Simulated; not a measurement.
# C3H4BrF: single-point calculation

The run: single-point calculation of C3H4BrF. Method and program: RKS PBE-QIDH/pcseg-2.

The geometry comes from this level: PBE0-D4/def2-TZVP. Figures and captions count atoms from 1; the log counts them from 0 in places.

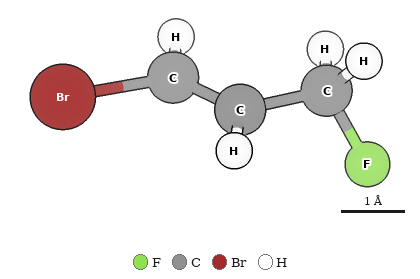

**Figure 1.** The input geometry (ball-and-stick view, seen at a tilt). Bond lengths as drawn: Br–C 1.88 Å, C–C 1.32 to 1.49 Å, C–F 1.39 Å and C–H 1.08 to 1.10 Å.

## Results in brief

```tsv
quantity	value
outcome	converged
total energy	−75917.0586 eV
mean-field energy	−75907.4180 eV
SCF solution under orbital rotations	stable
largest force (length of the vector)	0.323 eV/Å
dipole moment	1.74 D
hardware	4 threads of AMD EPYC, 23 GiB of memory available, shared host
wall time	12 s (CPU time 42 s)
peak memory	0.73 GiB
```

## Input file
```yaml
crystal:
  periodic: [false, false, false]
  atoms:
    - {symbol: F, position_ang: [-1.164678, -1.801917, 0.483469]}
    - {symbol: C, position_ang: [-0.976990, -0.429175, 0.503727]}
    - {symbol: C, position_ang: [0.034930, -0.034980, -0.511897]}
    - {symbol: C, position_ang: [1.145449, 0.597803, -0.174995]}
    - {symbol: Br, position_ang: [2.435238, 1.161295, -1.414444]}
    - {symbol: H, position_ang: [-1.946902, 0.031107, 0.287375]}
    - {symbol: H, position_ang: [-0.663276, -0.142216, 1.511169]}
    - {symbol: H, position_ang: [-0.176962, -0.278714, -1.547906]}
    - {symbol: H, position_ang: [1.401693, 0.850596, 0.846401]}
basis:
  gaussian: {orbitals: pcseg-2}
hamiltonian: {xc: {name: PBE-QIDH}}
scf: {lower_state_search: full}
output: {forces: true}
```

Command:
```bash
dft run in.yaml --threads 4 --pin off --events-out ev --progress --plain --max-ram 10444MiB
```

## Log
```
Functional definition: PBE-QIDH
  name "PBE-QIDH"
  cite "Brémond, Sancho-García, Pérez-Jiménez & Adamo, J. Chem. Phys. 141, 031101 (2014) doi:10.1063/1.4890314"
  cite "Perdew, Burke & Ernzerhof, Phys. Rev. Lett. 77, 3865 (1996) doi:10.1103/PhysRevLett.77.3865"
  parameter a = 3^(-1/3)
  parameter c = 1/3
  exchange = (1 - a)*pbe_x + a*exact_x
  correlation = (1 - c)*pbe_c + c*(mp2_os + mp2_ss)
1324 factors; integrals over basis functions are off by at most 1.0e-3 eV
mean field evaluation 1: about -75904.2296 eV, gradient 3.5e1 eV
mean field evaluation 2: about -75904.4176 eV, gradient 3.5e1 eV
mean field evaluation 4: about -75907.3862 eV, gradient 3.0e0 eV
mean field evaluation 8: about -75907.4175 eV, gradient 3.6e-1 eV
mean field evaluation 16: about -75907.4180 eV, gradient 2.6e-4 eV
mean field -75907.41799849 eV, -2789.5461595485 hartree, gradient 2.4e-6 eV, S^2 0.000000; 0 other end points of the search recorded, 0 dependent functions left out
13 core orbitals not correlated: weight in the atoms' cores, before any rotation towards them, 1.000 or more for the frozen orbitals, at most 0.000 for the correlated occupied ones
reference -75907.41801140 eV, -2789.5461600231 hartree; 20, 20 occupied and 186, 186 virtual orbitals, 1324 factors
second order -28.92175804 eV of doubles, -0.00000000 eV of singles
the calculation of the forces begins
Total energy: -75917.05859741 eV, -2789.9004450245 hartree
Atom 0 at    -1.164678    -1.801917     0.483469 Å, force     0.056295     0.317805     0.000090 eV/Å
Atom 1 at    -0.976990    -0.429175     0.503727 Å, force    -0.131184    -0.057887     0.113192 eV/Å
Atom 2 at     0.034930    -0.034980    -0.511897 Å, force    -0.008046    -0.038085    -0.126763 eV/Å
Atom 3 at     1.145449     0.597803    -0.174995 Å, force     0.060247     0.045112     0.086969 eV/Å
Atom 4 at     2.435238     1.161295    -1.414444 Å, force    -0.141757    -0.064712     0.103261 eV/Å
Atom 5 at    -1.946902     0.031107     0.287375 Å, force     0.240332    -0.120896     0.049685 eV/Å
Atom 6 at    -0.663276    -0.142216     1.511169 Å, force    -0.060898    -0.075075    -0.235917 eV/Å
Atom 7 at    -0.176962    -0.278714    -1.547906 Å, force     0.059268     0.058637     0.209887 eV/Å
Atom 8 at     1.401693     0.850596     0.846401 Å, force    -0.074258    -0.064898    -0.200404 eV/Å
Dipole moment:    -0.137769     0.294384     0.158066 e Å
```

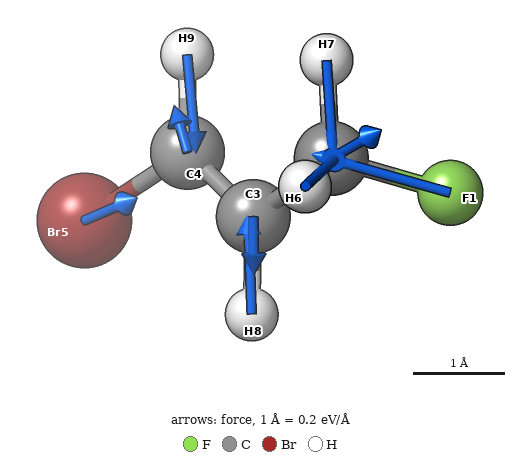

**Figure 2.** Forces on the atoms as blue arrows (ball-and-stick view, seen at a tilt; atoms are numbered from 1 in the order of the input). The largest act on F1 (0.32 eV/Å); H6 (0.27 eV/Å); H7 (0.25 eV/Å); H8 (0.23 eV/Å), among others. The geometry is not a stationary point of this energy.

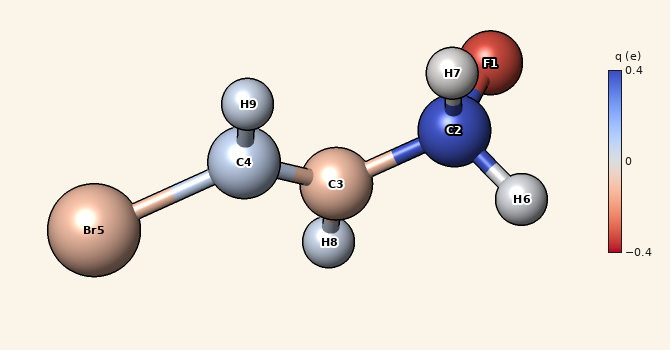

**Figure 3.** Mulliken charges, as the colour of each atom (ball-and-stick view, seen at a tilt; atoms are numbered from 1 in the order of the input). By element: F −0.33, C −0.11 to +0.38, Br −0.11 and H 0.00 to +0.05 e.
